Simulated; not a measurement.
# How TiAl₃ reflects light

TiAl₃, tetragonal, space group I4/mmm (No. 139), with a = 3.822 Å and c = 8.561 Å. The run used r²SCAN, for independent particles, on a mesh of 12 × 12 × 12 k-points. The carriers enter as a Drude term with a damping of 0.03 eV, which is set by hand. The field points across the optic axis.

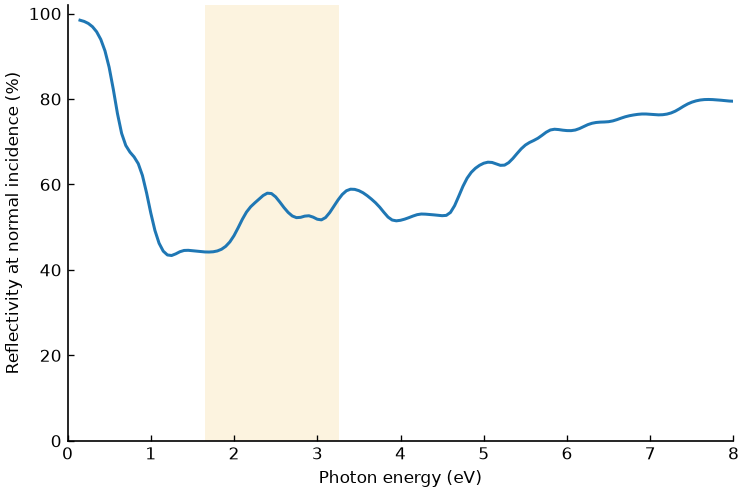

At 0.5 eV the metal reflects 87 % of the light. Within the visible range (shaded) the value runs between 44 and 58 %. The carriers alone would have a plasma energy of 4.5 eV; transitions between bands shape the curve as well.

Local fields are left out. Whether TiAl₃ takes this structure at room conditions isn't tested here.

Values given without a source come from calculations.

Run time: 44 s on 4 threads of Intel Xeon Platinum 8488C (Sapphire Rapids), shared host (SCF and optical response, r2SCAN, TiAl3, 4 atoms, k-mesh 11×11×11, cutoff 500 eV, dense mesh 12×12×12).
